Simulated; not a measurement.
# CdTe: the γ surface of a lattice plane, part 2 of 4

How does the energy of CdTe (Cmcm, No. 63; 8 atoms in the cell) change over two coordinates at once? A grid of runs gives the map.

DFT LDA, scalar-relativistic, plane waves, PAW.

## 3. Relaxing cell and atoms

Input file input.yaml:

```yaml
crystal:
  lattice:
    - [3.065291, -3.094609, 0.0]
    - [3.065291, 3.094609, 0.0]
    - [0.0, 0.0, 6.090652]
  atoms:
    - { symbol: Cd, position: [0.27703, 0.72297, 0.75] }
    - { symbol: Cd, position: [0.72297, 0.27703, 0.25] }
    - { symbol: Te, position: [0.766137, 0.233863, 0.75] }
    - { symbol: Te, position: [0.233863, 0.766137, 0.25] }
basis:
  ecutwfc: 420
kpoints:
  mp_grid: { grid: [10, 10, 8] }
hamiltonian:
  xc: lda
  pseudopotentials: { kind: paw, paw: { folder: soft_1 } }
scf:
  occupations: { method: gaussian, width: 0.1 }
output:
  forces: true
  stress: true
  eigenvalues: true
relax:
  adjacent_minimum: "off"
  f_tol: 0.005
  max_steps: 80
  cell: { stress_tol: 0.05 }
```

Launch:

```
$ dft run input.yaml --threads 4 --pin off --max-ram 8192MiB --backend cpu --events-out ev --progress --plain --runs-dir out
```

Log:

```text
Warning: <dir> the record states the generating functional pbe (its physics header spells it `PBE`), which answers neither for hamiltonian.xc's functional nor for the lda family's — results may be inconsistent (PPs are generated against a specific XC)
Warning: <dir> the record states the generating functional pbe (its physics header spells it `PBE`), which answers neither for hamiltonian.xc's functional nor for the lda family's — results may be inconsistent (PPs are generated against a specific XC)
Warning: RAYON_NUM_THREADS=4 ignored (pool sized by the plan → 4); use --threads N
Engine: dft, x86_64-unknown-linux-gnu
Pseudopotentials: kind: paw
Pseudopotential: Cd, paw, valence charge 20, recommended cutoff 420 eV (normal), <dir>
Pseudopotential: Te, paw, valence charge 16, recommended cutoff 420 eV (normal), <dir>
Functional definition: SPW92
  exchange = slater_x
  correlation = pw_c
Crystal: 4 atoms, lattice volume = 115.550 Å³
Basis set: ecut = 420 eV, 2273 PW (Γ)
Bands: 44, of which v1, the nominal top of the filled ones, is band 36 counted from 1 (35 counted from 0)
Symmetry: 8 space group operations
Space group: Cmcm (ITA 63), of the structure as read, at distance tolerance 4.9e-5 Å
k-points: 155 of 800
Non-local potential: Cd, projectors of the file, l = 0: 3, l = 1: 2, l = 2: 2, l = 3: 1
Non-local potential: Te, projectors of the file, l = 0: 2, l = 1: 2, l = 2: 2, l = 3: 1
PAW form: soft (Blöchl's): semilocal exchange-correlation on the pseudo side does not see the compensation charge
PAW frozen core: Cd, regenerated for the run's functional, and the local potential with it (the file was generated under x = pbe(κ = 0.804, μ = 0.2195149727645171), c = pbe(β = 0.06672455060314922))
PAW frozen core: Te, regenerated for the run's functional, and the local potential with it (the file was generated under x = pbe(κ = 0.804, μ = 0.2195149727645171), c = pbe(β = 0.06672455060314922))
PAW one-centre angular grid: Cd, 590 points (default); XC on 64 Gauss nodes
PAW one-centre angular grid: Te, 590 points (default); XC on 64 Gauss nodes
Initial density: superposition of atomic densities (chi_scale 0.1, normalization cell, long waves kept (reshape's long-wave potential 0.00 eV rms))
Initial wavefunctions: pseudopotential atomic-orbital guess
Functional: x = slater, c = lda
SCF iter   1: F=—  HF=-29891.347172 eV  |F-HF|=—  |Δ(HF+E_count)|=         —  Δρ=1.88e-2  dr2=2.92e-1  ethr=3.10e-3  ⟨swp⟩=8.8  Hψ=28969  notcnv=0  defer=66
preconditioner: auto → LDOS  [metal: Δε(μ)=0.011 eV  Ē_g=11.313 eV  σ=0.100 eV  W_gap=0.06  n_scr=36 (ndim 8)  ℏωp=20.7 eV  f_vac=0.015  D(μ)=2.41/eV (n_scr^D=14)  β→1.0]
SCF iter   2: F=—  HF=-29891.305539 eV  |F-HF|=—  |Δ(HF+E_count)|=   4.16e-2  Δρ=1.23e-2  dr2=1.28e-1  ethr=4.06e-4  ⟨swp⟩=3.0  Hψ=15065  notcnv=0  defer=397
SCF iter   3: F=—  HF=-29891.242308 eV  |F-HF|=—  |Δ(HF+E_count)|=   6.32e-2  Δρ=2.32e-3  dr2=3.36e-3  ethr=1.77e-4  ⟨swp⟩=2.0  Hψ=12846  notcnv=0  defer=397
SCF iter   4: F=—  HF=-29891.241933 eV  |F-HF|=—  |Δ(HF+E_count)|=   3.75e-4  Δρ=7.30e-4  dr2=4.89e-4  ethr=4.66e-6  ⟨swp⟩=2.0  Hψ=13057  notcnv=0  defer=397
SCF iter   5: F=—  HF=-29891.241704 eV  |F-HF|=—  |Δ(HF+E_count)|=   2.28e-4  Δρ=8.98e-5  dr2=3.11e-6  ethr=6.79e-7  ⟨swp⟩=2.1  Hψ=11711  notcnv=0  defer=397
SCF iter   6: F=—  HF=-29891.241699 eV  |F-HF|=—  |Δ(HF+E_count)|=   4.90e-6  Δρ=1.18e-5  dr2=1.29e-7  ethr=4.32e-9  ⟨swp⟩=2.0  Hψ=9314  notcnv=0  defer=397
SCF iter   7: F=-29891.241699 eV  HF=-29891.241699 eV  |F-HF|=4.15e-8  |Δ(HF+E_count)|=   3.19e-8  Δρ=5.73e-6  dr2=4.97e-8  ethr=1.39e-10  ⟨swp⟩=12.3  Hψ=33652  notcnv=0
SCF 1 converged in 7 iterations: F = -29891.241699 eV  dr2 = 4.97e-8
relax step   1: F+E_penalty+E_count = -29891.24169941 eV  Δ(F+E_penalty+E_count) = +0.000e0 eV  max|allowed force component| = 9.287e-2 eV/Å  Δτ_max = 0.0000 Å  P = -4.912 GPa  Ω = 115.550 Å³  (7 SCF iters, dr2 threshold 1.00e-7 eV, accepted)
Crystal: 4 atoms, lattice volume = 99.831 Å³
Basis set: ecut = 420 eV, 1931 PW (Γ)
Initial density: handed on by an earlier stage of this run
Initial wavefunctions: those handed on with the density
iter 1 solved again at ethr=1.03e-5 eV; its pass at ethr=3.10e-3 eV (dr2=7.42e-3 eV) is discarded
SCF iter   1: F=—  HF=-29891.396780 eV  |F-HF|=—  |Δ(HF+E_count)|=         —  Δρ=3.44e-3  dr2=8.03e-3  ethr=1.03e-5  ⟨swp⟩=2.3  Hψ=40143  notcnv=0
preconditioner: auto → Kerker (q_TF=auto, 2.584 Å⁻¹)  [metal: Δε(μ)=0.002 eV  Ē_g=11.897 eV  σ=0.100 eV  W_gap=0.01  n_scr=28 (ndim 8)  ℏωp=22.3 eV  f_vac=0.004  D(μ)=1.91/eV (n_scr^D=14)]
SCF iter   2: F=—  HF=-29891.396221 eV  |F-HF|=—  |Δ(HF+E_count)|=   5.59e-4  Δρ=1.92e-3  dr2=2.96e-3  ethr=1.03e-5  ⟨swp⟩=1.0  Hψ=6890  notcnv=0
SCF iter   3: F=—  HF=-29891.395992 eV  |F-HF|=—  |Δ(HF+E_count)|=   2.29e-4  Δρ=5.15e-4  dr2=3.48e-4  ethr=4.11e-6  ⟨swp⟩=1.0  Hψ=6820  notcnv=0
SCF iter   4: F=—  HF=-29891.395980 eV  |F-HF|=—  |Δ(HF+E_count)|=   1.25e-5  Δρ=2.34e-4  dr2=6.91e-5  ethr=4.84e-7  ⟨swp⟩=2.1  Hψ=9288  notcnv=0
SCF iter   5: F=—  HF=-29891.395972 eV  |F-HF|=—  |Δ(HF+E_count)|=   7.61e-6  Δρ=6.33e-5  dr2=3.85e-6  ethr=9.59e-8  ⟨swp⟩=2.0  Hψ=9355  notcnv=0
SCF iter   6: F=-29891.395972 eV  HF=-29891.395972 eV  |F-HF|=2.62e-7  |Δ(HF+E_count)|=   3.26e-7  Δρ=1.63e-5  dr2=3.18e-7  ethr=5.56e-10  ⟨swp⟩=5.2  Hψ=31842  notcnv=0
SCF 2 converged in 6 iterations: F = -29891.395972 eV  dr2 = 3.18e-7
relax step   2: F+E_penalty+E_count = -29891.39597204 eV  Δ(F+E_penalty+E_count) = -1.543e-1 eV  max|allowed force component| = 1.311e-1 eV/Å  Δτ_max = 0.0370 Å  P = +3.146 GPa  Ω = 99.831 Å³  energy of the carried Pulay correction = +3.459e-3 eV  (6 SCF iters, dr2 threshold 4.00e-7 eV, accepted)
Crystal: 4 atoms, lattice volume = 105.445 Å³
Basis set: ecut = 420 eV, 2033 PW (Γ)
iter 1 solved again at ethr=4.57e-6 eV; its pass at ethr=3.10e-3 eV (dr2=3.29e-3 eV) is discarded
SCF iter   1: F=—  HF=-29891.441726 eV  |F-HF|=—  |Δ(HF+E_count)|=         —  Δρ=2.22e-3  dr2=3.65e-3  ethr=4.57e-6  ⟨swp⟩=2.5  Hψ=38992  notcnv=0
preconditioner: auto → LDOS  [metal: Δε(μ)=0.012 eV  Ē_g=11.651 eV  σ=0.100 eV  W_gap=0.07  n_scr=28 (ndim 8)  ℏωp=21.7 eV  f_vac=0.018  D(μ)=2.06/eV (n_scr^D=14)  β→1.0]
SCF iter   2: F=—  HF=-29891.441818 eV  |F-HF|=—  |Δ(HF+E_count)|=   9.24e-5  Δρ=1.39e-3  dr2=2.40e-3  ethr=4.57e-6  ⟨swp⟩=2.1  Hψ=11511  notcnv=0
SCF iter   3: F=—  HF=-29891.441007 eV  |F-HF|=—  |Δ(HF+E_count)|=   8.11e-4  Δρ=2.93e-4  dr2=1.04e-4  ethr=3.34e-6  ⟨swp⟩=2.0  Hψ=11181  notcnv=0
SCF iter   4: F=—  HF=-29891.440986 eV  |F-HF|=—  |Δ(HF+E_count)|=   2.14e-5  Δρ=4.54e-5  dr2=1.91e-6  ethr=1.44e-7  ⟨swp⟩=2.2  Hψ=10496  notcnv=0
SCF iter   5: F=-29891.440986 eV  HF=-29891.440986 eV  |F-HF|=8.74e-8  |Δ(HF+E_count)|=   2.76e-7  Δρ=1.11e-5  dr2=1.25e-7  ethr=5.56e-10  ⟨swp⟩=8.5  Hψ=33603  notcnv=0
SCF 3 converged in 5 iterations: F = -29891.440986 eV  dr2 = 1.25e-7
relax step   3: F+E_penalty+E_count = -29891.44098560 eV  Δ(F+E_penalty+E_count) = -4.501e-2 eV  max|allowed force component| = 7.877e-2 eV/Å  Δτ_max = 0.0454 Å  P = -0.572 GPa  Ω = 105.445 Å³  energy of the carried Pulay correction = +2.126e-3 eV  (5 SCF iters, dr2 threshold 4.00e-7 eV, accepted)
Crystal: 4 atoms, lattice volume = 104.641 Å³
Basis set: ecut = 420 eV, 1999 PW (Γ)
iter 1 solved again at ethr=5.28e-7 eV; its pass at ethr=3.10e-3 eV (dr2=3.80e-4 eV) is discarded
SCF iter   1: F=—  HF=-29891.445701 eV  |F-HF|=—  |Δ(HF+E_count)|=         —  Δρ=8.13e-4  dr2=4.40e-4  ethr=5.28e-7  ⟨swp⟩=3.4  Hψ=36262  notcnv=0
preconditioner: auto → LDOS  [metal: Δε(μ)=0.016 eV  Ē_g=11.677 eV  σ=0.100 eV  W_gap=0.09  n_scr=28 (ndim 8)  ℏωp=21.8 eV  f_vac=0.015  D(μ)=2.01/eV (n_scr^D=14)  β→1.0]
SCF iter   2: F=—  HF=-29891.445735 eV  |F-HF|=—  |Δ(HF+E_count)|=   3.47e-5  Δρ=5.45e-4  dr2=4.30e-4  ethr=5.28e-7  ⟨swp⟩=2.2  Hψ=12154  notcnv=0
SCF iter   3: F=—  HF=-29891.445588 eV  |F-HF|=—  |Δ(HF+E_count)|=   1.47e-4  Δρ=7.99e-5  dr2=3.81e-6  ethr=5.28e-7  ⟨swp⟩=2.0  Hψ=11064  notcnv=0
SCF iter   4: F=-29891.445588 eV  HF=-29891.445588 eV  |F-HF|=1.05e-8  |Δ(HF+E_count)|=   1.69e-7  Δρ=8.24e-6  dr2=4.54e-8  ethr=5.56e-10  ⟨swp⟩=8.7  Hψ=33366  notcnv=0
SCF 4 converged in 4 iterations: F = -29891.445588 eV  dr2 = 4.54e-8
relax step   4: F+E_penalty+E_count = -29891.44558805 eV  Δ(F+E_penalty+E_count) = -4.602e-3 eV  max|allowed force component| = 6.378e-2 eV/Å  Δτ_max = 0.0224 Å  P = -0.129 GPa  Ω = 104.641 Å³  energy of the carried Pulay correction = +2.309e-3 eV  (4 SCF iters, dr2 threshold 4.00e-7 eV, accepted)
Crystal: 4 atoms, lattice volume = 104.385 Å³
iter 1 solved again at ethr=2.76e-6 eV; its pass at ethr=3.10e-3 eV (dr2=1.99e-3 eV) is discarded
SCF iter   1: F=—  HF=-29891.449605 eV  |F-HF|=—  |Δ(HF+E_count)|=         —  Δρ=1.79e-3  dr2=2.18e-3  ethr=2.76e-6  ⟨swp⟩=2.9  Hψ=36449  notcnv=0
preconditioner: auto → LDOS  [metal: Δε(μ)=0.006 eV  Ē_g=11.687 eV  σ=0.100 eV  W_gap=0.03  n_scr=28 (ndim 8)  ℏωp=21.8 eV  f_vac=0.015  D(μ)=1.94/eV (n_scr^D=6)  β→1.0]
SCF iter   2: F=—  HF=-29891.449787 eV  |F-HF|=—  |Δ(HF+E_count)|=   1.82e-4  Δρ=1.24e-3  dr2=2.27e-3  ethr=2.76e-6  ⟨swp⟩=2.2  Hψ=12192  notcnv=0
SCF iter   3: F=—  HF=-29891.449007 eV  |F-HF|=—  |Δ(HF+E_count)|=   7.80e-4  Δρ=1.77e-4  dr2=1.42e-5  ethr=2.76e-6  ⟨swp⟩=2.0  Hψ=11196  notcnv=0
SCF iter   4: F=—  HF=-29891.449018 eV  |F-HF|=—  |Δ(HF+E_count)|=   1.15e-5  Δρ=1.76e-5  dr2=2.01e-7  ethr=4.08e-10  ⟨swp⟩=6.8  Hψ=37046  notcnv=0
SCF iter   5: F=-29891.449018 eV  HF=-29891.449018 eV  |F-HF|=8.61e-9  |Δ(HF+E_count)|=   1.85e-9  Δρ=5.18e-6  dr2=1.98e-8  ethr=2.78e-10  ⟨swp⟩=2.7  Hψ=25469  notcnv=0
SCF 5 converged in 5 iterations: F = -29891.449018 eV  dr2 = 1.98e-8
relax step   5: F+E_penalty+E_count = -29891.44901828 eV  Δ(F+E_penalty+E_count) = -3.430e-3 eV  max|allowed force component| = 5.776e-3 eV/Å  Δτ_max = 0.0509 Å  P = -0.001 GPa  Ω = 104.385 Å³  energy of the carried Pulay correction = +2.368e-3 eV  (5 SCF iters, dr2 threshold 2.94e-7 eV, accepted)
Crystal: 4 atoms, lattice volume = 104.384 Å³
iter 1 solved again at ethr=9.38e-8 eV; its pass at ethr=3.10e-3 eV (dr2=6.75e-5 eV) is discarded
SCF iter   1: F=—  HF=-29891.449121 eV  |F-HF|=—  |Δ(HF+E_count)|=         —  Δρ=3.61e-4  dr2=8.37e-5  ethr=9.38e-8  ⟨swp⟩=3.2  Hψ=33474  notcnv=0
preconditioner: auto → LDOS  [metal: Δε(μ)=0.005 eV  Ē_g=11.686 eV  σ=0.100 eV  W_gap=0.03  n_scr=28 (ndim 8)  ℏωp=21.8 eV  f_vac=0.015  D(μ)=1.93/eV (n_scr^D=6)  β→1.0]
SCF iter   2: F=—  HF=-29891.449129 eV  |F-HF|=—  |Δ(HF+E_count)|=   8.88e-6  Δρ=2.42e-4  dr2=8.26e-5  ethr=9.38e-8  ⟨swp⟩=2.4  Hψ=12149  notcnv=0
SCF iter   3: F=—  HF=-29891.449102 eV  |F-HF|=—  |Δ(HF+E_count)|=   2.76e-5  Δρ=3.51e-5  dr2=6.51e-7  ethr=9.38e-8  ⟨swp⟩=2.0  Hψ=11181  notcnv=0
SCF iter   4: F=—  HF=-29891.449093 eV  |F-HF|=—  |Δ(HF+E_count)|=   8.31e-6  Δρ=3.96e-6  dr2=1.12e-8  ethr=9.05e-10  ⟨swp⟩=2.0  Hψ=9392  notcnv=0
SCF iter   5: F=-29891.449093 eV  HF=-29891.449093 eV  |F-HF|=8.04e-10  |Δ(HF+E_count)|=  1.49e-10  Δρ=1.31e-6  dr2=1.40e-9  ethr=2.90e-12  ⟨swp⟩=7.5  Hψ=31632  notcnv=0
SCF 6 converged in 5 iterations: F = -29891.449093 eV  dr2 = 1.40e-9
relax step   6: F+E_penalty+E_count = -29891.44909346 eV  Δ(F+E_penalty+E_count) = -7.518e-5 eV  max|allowed force component| = 9.022e-4 eV/Å  Δτ_max = 0.0094 Å  P = -0.000 GPa  Ω = 104.384 Å³  energy of the carried Pulay correction = +2.368e-3 eV  (5 SCF iters, dr2 threshold 2.09e-9 eV, accepted)
Initial wavefunctions: pseudopotential atomic-orbital guess (no wavefunctions were taken with the density)
iter 1 solved again at ethr=2.89e-7 eV; its pass at ethr=3.10e-3 eV (dr2=2.08e-4 eV) is discarded
SCF iter   1: F=—  HF=-29891.446896 eV  |F-HF|=—  |Δ(HF+E_count)|=         —  Δρ=1.25e-4  dr2=2.96e-6  ethr=2.89e-7  ⟨swp⟩=3.1  Hψ=46587  notcnv=0
preconditioner: auto → LDOS  [metal: Δε(μ)=0.005 eV  Ē_g=11.686 eV  σ=0.100 eV  W_gap=0.03  n_scr=28 (ndim 8)  ℏωp=21.8 eV  f_vac=0.016  D(μ)=1.93/eV (n_scr^D=6)  β→1.0]
SCF iter   2: F=—  HF=-29891.446905 eV  |F-HF|=—  |Δ(HF+E_count)|=   9.75e-6  Δρ=5.72e-5  dr2=2.13e-6  ethr=4.11e-9  ⟨swp⟩=2.0  Hψ=12493  notcnv=0
SCF iter   3: F=—  HF=-29891.446904 eV  |F-HF|=—  |Δ(HF+E_count)|=   1.07e-6  Δρ=1.48e-5  dr2=1.31e-7  ethr=2.96e-9  ⟨swp⟩=2.0  Hψ=12456  notcnv=0
SCF iter   4: F=—  HF=-29891.446904 eV  |F-HF|=—  |Δ(HF+E_count)|=   5.65e-8  Δρ=1.87e-6  dr2=3.01e-9  ethr=1.82e-10  ⟨swp⟩=2.0  Hψ=11540  notcnv=0
SCF iter   5: F=—  HF=-29891.446904 eV  |F-HF|=—  |Δ(HF+E_count)|=   1.13e-9  Δρ=3.75e-7  dr2=9.66e-11  ethr=4.18e-12  ⟨swp⟩=2.0  Hψ=11233  notcnv=0
SCF iter   6: F=-29891.446904 eV  HF=-29891.446904 eV  |F-HF|=7.28e-12  |Δ(HF+E_count)|=    0.00e0  Δρ=4.36e-8  dr2=1.47e-12  ethr=1.00e-12  ⟨swp⟩=7.1  Hψ=26339  notcnv=0
SCF 7 converged in 6 iterations: F = -29891.446904 eV  dr2 = 1.47e-12
relax step   7: F+E_penalty+E_count = -29891.44690419 eV  Δ(F+E_penalty+E_count) = +2.189e-3 eV  max|allowed force component| = 8.939e-4 eV/Å  Δτ_max = 0.0000 Å  P = -0.010 GPa  Ω = 104.384 Å³  stress off target by 1.30e-2 GPa  SCF on the basis re-selected at this cell (its energy is not comparable with the rows above)  (6 SCF iters)
basis re-selected at this cell: Δ(F+E_penalty+E_count) = +2.189e-3 eV, ΔP = -0.010 GPa vs the last step (what re-selecting the basis moved, of the pressure what is left beyond the Pulay correction that the steps carried, after the strain that the cell walked since its last selection, with what the two solves' SCF thresholds leave and, on support functions, any second-order correction that the steps lacked; it is no measure of the basis error at this ecutwfc). The dense FFT grid was sized anew with the basis: this SCF ran on 30×30×40 points, the steps before it on 30×30×45, so part of this shift can come from that change (see relax.cell in the input reference). This SCF's stress stands 1.30e-2 GPa from its target on what of the cell is left free (relax.cell.stress_tol is 5.00e-2 GPa) and its largest allowed force component is 8.94e-4 eV/Å (relax.f_tol is 5.00e-3 eV/Å): within both
SCF converged after 6 iterations
Free energy (F): -29891.446904 eV
Harris-Foulkes:  -29891.446904 eV  (|F-HF|=7.28e-12)
Internal energy: -29891.437229 eV  (E = F + TS)
E sigma→0 (E₀):  -29891.442067 eV
Entropy (-TS):   -0.009675 eV (-2.419 meV/atom)
Fermi energy:    11.148658 eV
--- Per-component energies (eV) ---
  E_band       = -1334.120792
  E_kinetic    = 1231.889420
  E_local      = -9568.895045  (includes V_loc(G=0)·N_el)
  E_nonlocal   = 397.806759
  E_hartree    = 4560.495781
  E_xc         = -556.829413
  E_vxc        = -599.364836  (∫ρ·V_xc dr)
  E_paw        = -16965.278737  (= ΣΔE_a)
  E_vpaw       = -1916.549384  (= ΣTr[D̂ρ^β])
  E_aug_tail   = 0.000754  (compensation charges beyond the density's cutoff)
  E_ewald      = -8993.517172
  E_core_change = 2.890423  (= ΣΔE_core)
  E_smearing   = -0.009675  (= −TS)
  E_closure    = 0.000000  (closes the sum)
  Σ components = -29891.446904   (vs F -29891.446904, Δ=0.00e0)
--- Forces (eV/Å), atoms counted from 1 ---
  atom   1  Cd     0.00000000     0.00089389     0.00000000
  atom   2  Cd    -0.00000000    -0.00089389    -0.00000000
  atom   3  Te     0.00000000     0.00050656     0.00000000
  atom   4  Te    -0.00000000    -0.00050656    -0.00000000
  max |Σ_I F_I| component: 6.78e-21 eV/Å
--- Stress (GPa, compression-positive) ---
       -0.010522       0.000000      -0.000000
        0.000000      -0.012973       0.000000
       -0.000000       0.000000      -0.006220
  P = ⅓ Tr σ = -0.0099 GPa (-0.099 kbar)
--- Band table (eV; the first three rows and the last of 155) ---
  k-point 0: bands = ["-91.0696", "-91.0696", "-52.2060", "-52.2060", "-52.2058", "-52.2058", "-52.2034", "-52.2030", "-25.1066", "-25.1054", "-25.1020", "-25.1011", "-25.0989", "-25.0980", "-25.0940", "-25.0940", "-25.0911", "-25.0911", "-1.0535", "-0.0587", "2.6689", "2.7120", "2.7163", "2.7586", "2.7622", "2.7622", "2.7766", "2.9223", "2.9223", "3.7122", "6.5425", "8.8002", "8.8005", "9.6967", "10.6055", "10.6058", "10.6230", "11.7149", "15.3202", "18.4211", "18.4329", "18.4331", "18.9739", "19.0156"]
  k-point 1: bands = ["-91.0696", "-91.0696", "-52.2060", "-52.2060", "-52.2058", "-52.2058", "-52.2034", "-52.2031", "-25.1066", "-25.1054", "-25.1019", "-25.1011", "-25.0989", "-25.0980", "-25.0939", "-25.0939", "-25.0912", "-25.0912", "-1.0059", "-0.0744", "2.6723", "2.6976", "2.7145", "2.7552", "2.7662", "2.7663", "2.7741", "2.9138", "2.9139", "3.5239", "6.7630", "8.8624", "8.8627", "9.8827", "10.0552", "10.5277", "10.5280", "12.4342", "15.3718", "17.9021", "18.0161", "18.2885", "18.2888", "19.4125"]
  k-point 2: bands = ["-91.0696", "-91.0696", "-52.2060", "-52.2060", "-52.2058", "-52.2058", "-52.2034", "-52.2031", "-25.1065", "-25.1055", "-25.1017", "-25.1010", "-25.0988", "-25.0981", "-25.0936", "-25.0936", "-25.0915", "-25.0915", "-0.8704", "-0.1329", "2.6537", "2.6820", "2.7214", "2.7455", "2.7671", "2.7785", "2.7785", "2.8909", "2.8909", "3.1485", "7.2227", "9.0415", "9.0418", "9.3080", "10.3114", "10.3116", "10.4620", "13.5359", "15.5273", "16.5265", "17.2228", "18.2375", "18.2379", "19.9452"]
  k-point 154: bands = ["-91.0696", "-91.0696", "-52.2061", "-52.2061", "-52.2061", "-52.2061", "-52.2032", "-52.2032", "-25.1070", "-25.1070", "-25.1000", "-25.1000", "-25.0950", "-25.0950", "-25.0930", "-25.0930", "-25.0930", "-25.0930", "0.1153", "0.1153", "2.6209", "2.6209", "2.7674", "2.7674", "2.7675", "2.7675", "2.9204", "2.9204", "3.5399", "3.5399", "7.3962", "7.3962", "7.5323", "7.5323", "7.5323", "7.5323", "13.6969", "13.6969", "15.9158", "15.9158", "17.8975", "17.8975", "17.8977", "17.8977"]
--- Relaxed structure (6 steps of the walk, 6 accepted, 1 SCFs on fresh bases) ---
  F+E_penalty+E_count = -29891.44690419 eV   max|allowed force component| = 8.939e-4 eV/Å   (the final SCF, on the basis selected at the relaxed cell)
  cell:  # Å, volume = 104.3842 Å³
    - [2.9644682299013625, -2.9645678648153657, 1.1502455988642948e-17]
    - [2.9644682299013625, 2.9645678648153657, -1.1502455988642927e-17]
    - [2.1193199116709122e-32, -2.263854870587531e-17, 5.938772508549968]
  atoms:
    - { symbol: Cd, position: [0.2503357061577799, 0.7496642938422201, 0.75] }
    - { symbol: Cd, position: [0.7496642938422201, 0.2503357061577799, 0.25] }
    - { symbol: Te, position: [0.75023680233404, 0.24976319766595984, 0.75] }
    - { symbol: Te, position: [0.24976319766595984, 0.75023680233404, 0.25] }
```

Wall time 21 s (4 threads of AMD EPYC 9B45 (Zen 5), shared host); peak memory 0.89 GiB.

Relaxation path:

```
step  energy from step 1 (eV/cell)  largest force component (eV/Å)  pressure (GPa)  volume (Å³)
   1                        0.0000                          0.0929           -4.91       115.55
   2                       -0.1543                          0.1311            3.15        99.83
   3                       -0.1993                          0.0788           -0.57       105.44
   4                       -0.2039                          0.0638           -0.13       104.64
   5                       -0.2073                          0.0058            0.00       104.38
   6                       -0.2074                          0.0009            0.00       104.38
   7                       -0.2052                          0.0009           -0.01       104.38
```

Step 1 is the start. Step 7 repeats the geometry before it on a plane-wave basis chosen anew for that cell, so its energy need not be comparable with the rows above.

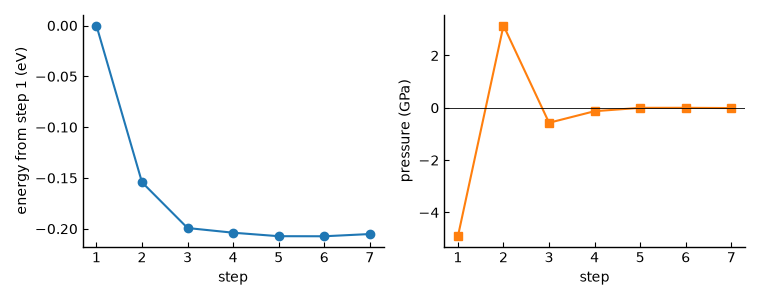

Energy and pressure along the relaxation.

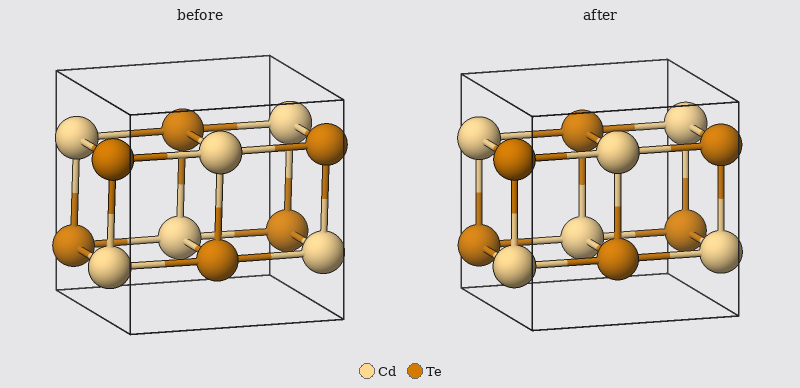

Before and after, at one scale.

Lengths and angles in the start's conventional setting:

|  | before | after | change |
| --- | --- | --- | --- |
| a (Å) | 6.131 | 5.929 | -3.3 % |
| b (Å) | 6.189 | 5.929 | -4.2 % |
| c (Å) | 6.091 | 5.939 | -2.5 % |
| volume (Å³/atom) | 28.89 | 26.10 | -9.7 % |
| shortest distance (Å) | 3.027 | 2.964 | -2.1 % |
| space group (0.01 Å) | Cmcm | Fm-3m | changed |

The run keeps the 8 symmetry operations of the start, so it could not have lowered the symmetry.

[end of part 2 of 4]
